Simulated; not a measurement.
**HCl: geometry relaxation**

System: HCl.
Method: RKS PBE0-D4/def2-TZVP.

Figures and captions count atoms from 1; the log counts them from 0 in places.

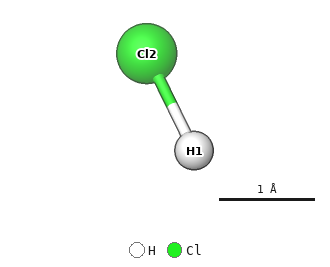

Fig. 1: The starting structure (ball-and-stick view, seen at an oblique angle; atoms are numbered from 1 in the order of the input). Bond lengths as drawn: Cl–H 1.28 Å.

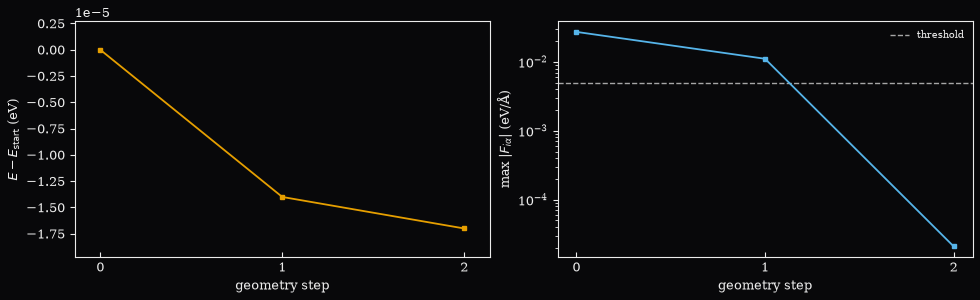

Fig. 2: Progress of the relaxation, step by step (the first geometry is step 0 here and step 1 in the log). The atoms keep their places after the best rigid fit (all moves are under 0.005 Å). The energy falls by next to nothing (0.0 eV) in 2 geometry steps. Largest force component: 0.027 eV/Å at the start, under 0.0001 eV/Å at the end.

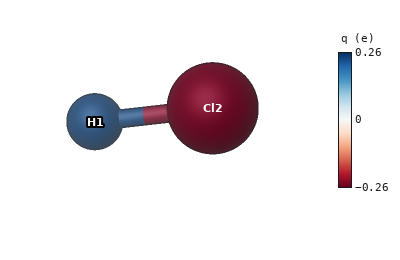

Fig. 3: Mulliken charges, as the colour of each atom (ball-and-stick view, seen at a tilt; atoms are numbered from 1 in the order of the input). By element: H +0.25 and Cl −0.25 e.

The input that produced these results follows, with the program's output.

**Input**
```yaml
crystal:
  periodic: [false, false, false]
  atoms:
    - {symbol: H, position_ang: [1.906987, 1.817347, 0.109445]}
    - {symbol: Cl, position_ang: [0.873174, 2.488430, 0.454492]}
basis:
  gaussian: {orbitals: def2-TZVP}
hamiltonian: {xc: pbe0, dispersion: d4}
relax: {f_tol: 0.005, max_steps: 200}
```

Command:
```bash
dft run in.yaml --threads 8 --pin off --events-out ev --progress --plain --max-ram 19148MiB
```

**The program's output**
```
Functional definition: PBE0
  name "PBE0"
  cite "Adamo & Barone, J. Chem. Phys. 110, 6158 (1999) doi:10.1063/1.478522"
  cite "Perdew, Burke & Ernzerhof, Phys. Rev. Lett. 77, 3865 (1996) doi:10.1103/PhysRevLett.77.3865"
  parent pbe
  parameter a = 0.25
  parameter kappa = 0.804
  parameter beta = 0.06672455060314922
  exchange = (1 - a)*pbe_x(kappa = kappa, mu = beta*pi^2/3) + a*exact_x
  correlation = pbe_c(beta = beta)
312 factors; their error is unknown
mean field evaluation 1: about -12535.0602 eV, gradient 9.4e0 eV
mean field evaluation 2: about -12535.1421 eV, gradient 8.7e0 eV
mean field evaluation 4: about -12535.2778 eV, gradient 2.2e-1 eV
mean field evaluation 8: about -12535.3164 eV, gradient 5.6e-4 eV
mean field -12535.31643995 eV, -460.6643824256 hartree, gradient 4.2e-5 eV, S^2 0.000000; 0 other end points of the search recorded, 0 dependent functions left out
the calculation of the forces begins
reference -12535.31645530 eV, -460.6643829897 hartree; 9, 9 occupied and 34, 34 virtual orbitals, 312 factors
relax step   1: F+E_penalty+E_count = -12535.32101869 eV  Δ(F+E_penalty+E_count) = +0.000e0 eV  max|allowed force component| = 2.723e-2 eV/Å  Δτ_max = 0.0000 Å  (20 SCF iters, accepted)
these checks for a lower state are left out or cut short: starts, cluster_reference, orbital_swaps, neighbouring_geometries, increment
312 factors; their error is unknown
mean field evaluation 16: about -12535.3165 eV, gradient 3.9e-5 eV
mean field -12535.31645515 eV, -460.6643829842 hartree, gradient 3.9e-5 eV, S^2 0.000000; 0 other end points of the search recorded, 0 dependent functions left out
the calculation of the forces begins
reference -12535.31647050 eV, -460.6643835482 hartree; 9, 9 occupied and 34, 34 virtual orbitals, 312 factors
relax step   2: F+E_penalty+E_count = -12535.32103340 eV  Δ(F+E_penalty+E_count) = -1.471e-5 eV  max|allowed force component| = 1.109e-2 eV/Å  Δτ_max = 0.0003 Å  (16 SCF iters, accepted)
these checks for a lower state are left out or cut short: starts, cluster_reference, orbital_swaps, neighbouring_geometries, increment
312 factors; their error is unknown
mean field -12535.31645841 eV, -460.6643831038 hartree, gradient 2.7e-5 eV, S^2 0.000000; 0 other end points of the search recorded, 0 dependent functions left out
the calculation of the forces begins
reference -12535.31647375 eV, -460.6643836677 hartree; 9, 9 occupied and 34, 34 virtual orbitals, 312 factors
relax step   3: F+E_penalty+E_count = -12535.32103631 eV  Δ(F+E_penalty+E_count) = -2.917e-6 eV  max|allowed force component| = 2.145e-5 eV/Å  Δτ_max = 0.0002 Å  (16 SCF iters, accepted)
312 factors; their error is unknown
mean field evaluation 32: about -12535.3165 eV, gradient 5.6e-4 eV
mean field -12535.31645841 eV, -460.6643831038 hartree, gradient 2.7e-5 eV, S^2 0.000000; 1 other end points of the search recorded, 0 dependent functions left out
the calculation of the forces begins
reference -12535.31647375 eV, -460.6643836677 hartree; 9, 9 occupied and 34, 34 virtual orbitals, 312 factors
Total energy: -12535.32105166 eV, -460.6645519027 hartree
Atom 0 at     1.906565     1.817621     0.109586 Å, force     0.000021    -0.000014    -0.000007 eV/Å
Atom 1 at     0.873596     2.488156     0.454351 Å, force    -0.000021     0.000014     0.000007 eV/Å
Dipole moment:     0.212119    -0.137694    -0.070797 e Å
```

**Trajectory as extended XYZ (Å, eV, eV/Å), 3 frames, from step=1 to step=3**
```
2
Properties=species:S:1:pos:R:3:forces:R:3 step=1 energy=-12535.32102
H     1.9070    1.8173    0.1094   -0.0272   0.0177   0.0091
Cl    0.8732    2.4884    0.4545    0.0272  -0.0177  -0.0091
2
Properties=species:S:1:pos:R:3:forces:R:3 step=2 energy=-12535.32103
H     1.9067    1.8175    0.1095   -0.0111   0.0072   0.0037
Cl    0.8734    2.4883    0.4544    0.0111  -0.0072  -0.0037
2
Properties=species:S:1:pos:R:3:forces:R:3 step=3 energy=-12535.32104
H     1.9066    1.8176    0.1096    0.0000   0.0000   0.0000
Cl    0.8736    2.4882    0.4544    0.0000   0.0000   0.0000
```

**Key numbers**

```csv
quantity,value
outcome,converged
total energy,−12535.3211 eV
mean-field energy,−12535.3165 eV
dispersion energy,−0.0046 eV
SCF solution under orbital rotations,stable
largest force (length of the vector) at the end,under 0.001 eV/Å
dipole moment,1.26 D
hardware,"8 threads of Arm Neoverse V2, 23 GiB of memory available, shared host"
peak memory,0.5 GiB
```

Run time: the PBE0-D4/def2-TZVP relaxation behind this (2 atoms in its input) took 0.35 s of wall time on 8 threads of Arm Neoverse V2. The machine was shared with other jobs. The program was a development build.
